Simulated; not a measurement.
# Al5HRh: what a guessed cell relaxes into, part 2 of 2

The task: take a trial cell of Al5HRh to zero force and stress.

DFT PBE, scalar-relativistic, plane waves, PAW. Earlier steps stand in the parts before.

## (4) Spin check on a coarse mesh

The input, input.yaml:

```yaml
crystal:
  lattice:
    - [4.128525233, 0.0, 0.0]
    - [0.0, 4.128525233, 0.0]
    - [0.0, 0.0, 5.9558225166]
  atoms:
    - { symbol: Al, position: [0.0, 0.0, 0.0] }
    - { symbol: Al, position: [0.5, 0.0, 0.71305262] }
    - { symbol: Al, position: [0.0, 0.5, 0.71305262] }
    - { symbol: Al, position: [0.5, 0.0, 0.28694738] }
    - { symbol: Al, position: [0.0, 0.5, 0.28694738] }
    - { symbol: H, position: [0.0, 0.0, 0.5] }
    - { symbol: Rh, position: [0.5, 0.5, 0.0], spin: 1.0 }
basis:
  ecutwfc: 420
kpoints:
  mp_grid: { grid: [4, 4, 4] }
hamiltonian:
  xc: pbe
scf:
  occupations: { method: gaussian, width: 0.1 }
  lower_state_search: "off"
output:
  forces: true
  stress: true
  eigenvalues: true
  populations: true
magnetization:
  spin_polarized: true
```

Launch:

```
dft run input.yaml --threads 1 --pin off --max-ram 2560MiB --backend cpu --events-out ev --progress --plain --runs-dir out
```

Log, shortened:

```text
[...]
SCF converged after 14 iterations
Magnetization: -0.0000 μB (16.5000 up, 16.5000 down)
Absolute magnetization: 0.0000 μB (∫|ρ↑−ρ↓|, with the PAW one-centre terms)
Spin contamination: 0.0000 ħ² per cell (⟨S²⟩ above its minimum at these occupations)
[...]
Free energy (F): -9106.967784 eV
[...]
E sigma→0 (E₀):  -9106.961926 eV
Entropy (-TS):   -0.011715 eV (-1.674 meV/atom)
Fermi energy:    9.529482 eV
[...]
--- Forces (eV/Å), atoms counted from 1 ---
  atom   1  Al    -0.00000000    -0.00000000     0.00000000
  atom   2  Al     0.00000000     0.00000000    -0.02602158
  atom   3  Al     0.00000000     0.00000000    -0.02602158
  atom   4  Al     0.00000000     0.00000000     0.02602158
  atom   5  Al     0.00000000     0.00000000     0.02602158
  atom   6  H     -0.00000000     0.00000000     0.00000000
  atom   7  Rh     0.00000000     0.00000000     0.00000000
[...]
--- Stress (GPa, compression-positive) ---
        0.093895       0.000000       0.000000
        0.000000       0.093895       0.000000
        0.000000       0.000000      -0.035652
  P = ⅓ Tr σ = 0.0507 GPa (0.507 kbar)
--- Band table (eV; the first three rows and the last of 36) ---
  k-point 0 ↑: bands = ["-69.2728", "-37.2111", "-37.1765", "-37.1765", "-1.4436", "2.5496", "2.6489", "4.5600", "5.8673", "5.8673", "6.2616", "6.6395", "6.8649", "6.8649", "8.7398", "8.9949", "11.5734", "11.5734", "11.8067", "11.8067", "11.8240", "12.0661", "12.6221", "12.9195"]
[...]
--- Löwdin populations: 7 sites ---
  site symbol       q [e]    m [muB]
     0     Al      3.0727     0.0000
     1     Al      2.9240    -0.0000
     2     Al      2.9240    -0.0000
     3     Al      2.9240    -0.0000
     4     Al      2.9240    -0.0000
     5      H      1.0334     0.0000
     6     Rh     16.9017    -0.0000
  spilling = 0.008973 (of n_electrons = 33.000000)
```

Wall time 18 s (1 thread of Arm Neoverse N1, shared host); peak memory 0.38 GiB.

Site by site:

| atom | Löwdin electrons |
| --- | --- |
| Al1 | 3.07 |
| Al2 | 2.92 |
| Al3 | 2.92 |
| Al4 | 2.92 |
| Al5 | 2.92 |
| H6 | 1.03 |
| Rh7 | 16.90 |

The Löwdin counts miss 0.30 of the 33 electrons, which the atomic orbitals do not span, so they are no charges.

The same cell is solved with trial moments on Rh. The largest site moment that stays is 0.00 μB and the cell's total 0.00 μB. The workflow keeps spin only above 0.25 μB on a site, so the next run goes without spin.

## (5) Relaxation on the finer mesh

The end of the coarse run is made exact in the group found at a tolerance of 0.06 Å and reduced to its primitive cell.

Changes to input.yaml since step 4:

```diff
@@ -12,3 +12,3 @@
     - { symbol: H, position: [0.0, 0.0, 0.5] }
-    - { symbol: Rh, position: [0.5, 0.5, 0.0], spin: 1.0 }
+    - { symbol: Rh, position: [0.5, 0.5, 0.0] }
 basis:
@@ -16,3 +16,3 @@
 kpoints:
-  mp_grid: { grid: [4, 4, 4] }
+  mp_grid: { grid: [10, 10, 6] }
 hamiltonian:
@@ -21,3 +21,2 @@
   occupations: { method: gaussian, width: 0.1 }
-  lower_state_search: "off"
 output:
@@ -26,4 +25,6 @@
   eigenvalues: true
-  populations: true
-magnetization:
-  spin_polarized: true
+relax:
+  adjacent_minimum: "off"
+  f_tol: 0.01
+  max_steps: 80
+  cell: { stress_tol: 0.05 }
```

Launch:

```
dft run input.yaml --threads 1 --pin off --max-ram 2560MiB --backend cpu --events-out ev --progress --plain --runs-dir out
```

Log, shortened:

```text
Warning: RAYON_NUM_THREADS=1 ignored (pool sized by the plan → 1); use --threads N
[...]
[... 5 set-up lines as earlier in the session ...]
[...]
Crystal: 7 atoms, lattice volume = 101.515 Å³
Basis set: ecut = 420 eV, 1939 PW (Γ), exchange–correlation on 60×60×80 points (8 copies of the dense FFT grid, shifted against one another)
Bands: 24, of which v1, the nominal top of the filled ones, is band 17 counted from 1 (16 counted from 0)
[... 1 set-up line as earlier in the session ...]
Space group: P4/mmm (ITA 123), of the structure as read, at distance tolerance 4.7e-5 Å
k-points: 84 of 600
[...]
  P = ⅓ Tr σ = -0.0129 GPa (-0.129 kbar)
--- Band table (eV; the first three rows and the last of 84) ---
[... band rows left out ...]
[...]
--- Relaxed structure (3 steps of the walk, 3 accepted, 1 SCFs on fresh bases) ---
  F+E_penalty+E_count = -9107.02920877 eV   max|allowed force component| = 1.561e-3 eV/Å   (the final SCF, on the basis selected at the relaxed cell)
  cell:  # Å, volume = 100.6268 Å³
    - [4.092939827305092, 6.817914368596067e-34, 0.0]
    - [6.817914368596067e-34, 4.092939827305092, 0.0]
    - [0.0, 0.0, 6.00679457829386]
  atoms:
    - { symbol: Al, position: [4.6649344153039257e-35, 3.488288011443784e-36, 5.2011632048836185e-21] }
    - { symbol: Al, position: [0.5, 1.0048352032964926e-35, 0.712321378357316] }
    - { symbol: Al, position: [-5.102272016738669e-35, 0.5, 0.712321378357316] }
    - { symbol: Al, position: [0.5, 1.3692832044921115e-35, 0.28767862164268393] }
    - { symbol: Al, position: [-4.6649344153039257e-35, 0.5, 0.28767862164268393] }
    - { symbol: H, position: [-4.95649281626042e-35, 3.488288011443784e-36, 0.5] }
    - { symbol: Rh, position: [0.5, 0.5, 5.2011632048836185e-21] }
```

Run time: 91 s. Hardware: 1 thread of Arm Neoverse N1, shared host; peak memory 0.46 GiB.

The steps of the relaxation:

```
step  energy from step 1 (eV/cell)  largest force component (eV/Å)  pressure (GPa)  volume (Å³)
   1                        0.0000                          0.0636           -0.53       101.52
   2                       -0.0072                          0.0159            0.23       100.46
   3                       -0.0074                          0.0017           -0.01       100.63
   4                       -0.0070                          0.0016           -0.01       100.63
```

Step 1 is the start. Step 4 repeats the geometry before it on a plane-wave basis chosen anew for that cell, so its energy need not be comparable with the rows above.

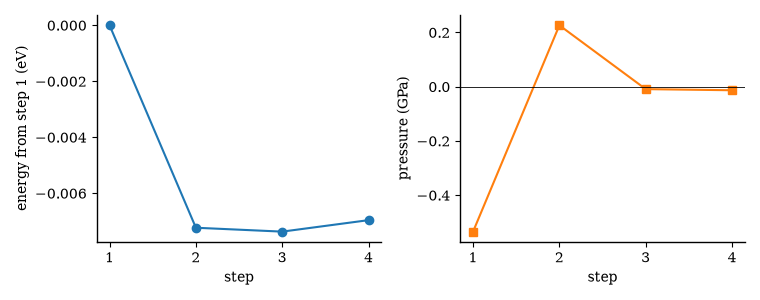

Energy and pressure along the relaxation.

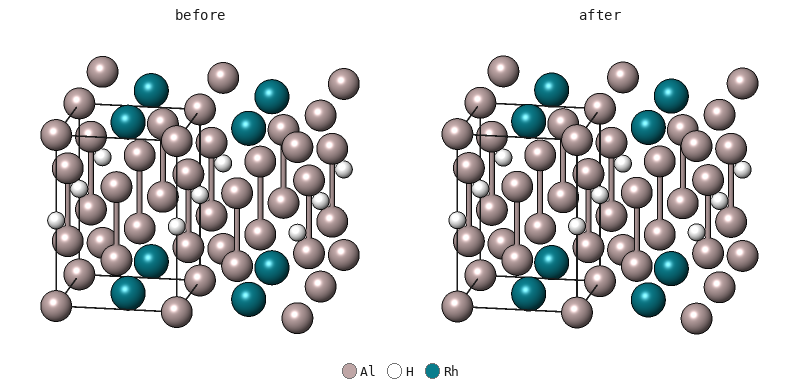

Before and after, at one scale. The change is too small to see at this scale.

|  | before | after | change |
| --- | --- | --- | --- |
| a (Å) | 4.129 | 4.093 | -0.9 % |
| b (Å) | 4.129 | 4.093 | -0.9 % |
| c (Å) | 5.956 | 6.007 | +0.9 % |
| volume (Å³/atom) | 14.50 | 14.38 | -0.9 % |
| shortest distance (Å) | 2.423 | 2.411 | -0.5 % |
| space group (0.01 Å) | P4/mmm | P4/mmm | same |

Forces and stress were held to the start's 16 operations: a distortion of lower symmetry was not tested.

## (6) Variant: xc pbesol, hubbard.sites [{species: Rh, l: d, u_eff: 8.0}], hubbard.double_counting amf, ecutwfc left out

The input, input.yaml:

```yaml
crystal:
  lattice:
    - [4.0929398273, 0.0, 0.0]
    - [0.0, 4.0929398273, 0.0]
    - [0.0, 0.0, 6.0067945783]
  atoms:
    - { symbol: Al, position: [0.0, 0.0, 0.0] }
    - { symbol: Al, position: [0.5, 0.0, 0.7123213784] }
    - { symbol: Al, position: [0.0, 0.5, 0.7123213784] }
    - { symbol: Al, position: [0.5, 0.0, 0.2876786216] }
    - { symbol: Al, position: [0.0, 0.5, 0.2876786216] }
    - { symbol: H, position: [0.0, 0.0, 0.5] }
    - { symbol: Rh, position: [0.5, 0.5, 0.0] }
kpoints:
  mp_grid: { grid: [10, 10, 6] }
hamiltonian:
  xc: pbesol
  hubbard: { sites: [{ species: Rh, l: d, u_eff: 8.0 }], double_counting: amf }
scf:
  occupations: { method: gaussian, width: 0.1 }
output:
  forces: true
  eigenvalues: true
  stress: true
```

Launch:

```
dft run input.yaml --threads 1 --pin off --max-ram 2560MiB --backend cpu --events-out ev --progress --plain --runs-dir out
```

Log, shortened:

```text
Warning: RAYON_NUM_THREADS=1 ignored (pool sized by the plan → 1); use --threads N
Al: projections on atomic orbitals take those of the free atom [Ne] 3s2 3p1, of charge +0.00 (hamiltonian.pseudopotentials.projection_atoms); the dataset's partial waves leave at most 3.3e-8 of an orbital's norm unspanned inside its sphere
H: projections on atomic orbitals take those of the free atom 1s1, of charge +0.00 (hamiltonian.pseudopotentials.projection_atoms); the dataset's partial waves leave at most 1.2e-11 of an orbital's norm unspanned inside its sphere
Rh: projections on atomic orbitals take those of the free atom [Ar 3d10] 4s2 4p6 4d8 5s1, of charge +0.00 (hamiltonian.pseudopotentials.projection_atoms); the dataset's partial waves leave at most 8.9e-6 of an orbital's norm unspanned inside its sphere
[...]
[... 2 set-up lines as earlier in the session ...]
[...]
SCF converged after 10 iterations
Free energy (F): -8978.016334 eV
[...]
E sigma→0 (E₀):  -8978.012215 eV
Entropy (-TS):   -0.008237 eV (-1.177 meV/atom)
Fermi energy:    9.502212 eV
[...]
DFT+U double counting: amf (around mean field; hamiltonian.hubbard.double_counting)
--- Forces (eV/Å), atoms counted from 1 ---
  atom   1  Al    -0.00000000    -0.00000000     0.00000000
  atom   2  Al     0.00000000     0.00000000     0.02660113
  atom   3  Al     0.00000000     0.00000000     0.02660113
  atom   4  Al     0.00000000     0.00000000    -0.02660113
  atom   5  Al     0.00000000     0.00000000    -0.02660113
  atom   6  H      0.00000000    -0.00000000     0.00000000
  atom   7  Rh     0.00000000     0.00000000     0.00000000
[...]
--- Stress (GPa, compression-positive) ---
       -2.448151       0.000000       0.000000
        0.000000      -2.448151       0.000000
        0.000000       0.000000      -2.469144
  P = ⅓ Tr σ = -2.4551 GPa (-24.551 kbar)
--- Band table (eV; the first three rows and the last of 84) ---
[... band rows left out ...]
[...]
Occupation matrices written to <dir>
```

Run time: 35 s. Hardware: 1 thread of Arm Neoverse N1, shared host; peak memory 0.59 GiB.

| run | ending | energy change | pressure (GPa) | gap (eV) | force (eV/Å) | cycles | time |
| --- | --- | --- | --- | --- | --- | --- | --- |
| step 5 | converged | - | 0.0 | 0.00 | 0.00 | - | 91 s |
| variant | converged | not comparable | -2.5 | 0.00 | 0.03 | 10 | 35 s |

Total energies don't compare across a change of functional; the pressure goes from 0.0 to -2.5 GPa and the largest force goes from 0.00 to 0.03 eV/Å. The Hubbard U and double counting of the Hubbard term changed too.

## (7) Summary of results

What follows sums up all 2 parts. Changes of volume or cell count from the first structure of part 1.

| quantity | value |
| --- | --- |
| symmetry at the end (tolerance 0.05 Å) | space group P4/mmm (No. 123) |
| conventional cell | a = 4.093 Å, b = 4.093 Å, c = 6.007 Å, α = 90.00°, β = 90.00°, γ = 90.00° |
| volume | 14.38 Å³/atom |
| energy over the elements (uncorrected; H, N, O, F and Cl as molecules) | -0.11 eV/atom |
| gap on the mesh | none (metal) |

The space group P4/mmm (No. 123) is kept, and the volume per atom grows by 8.1 % from the first guess. It lies below the elements, which doesn't yet make it stable: competing phases were not computed in this session. No finished test with a distortion of lower symmetry is shown, so the end may be a saddle point. Other magnetic orders were not searched.
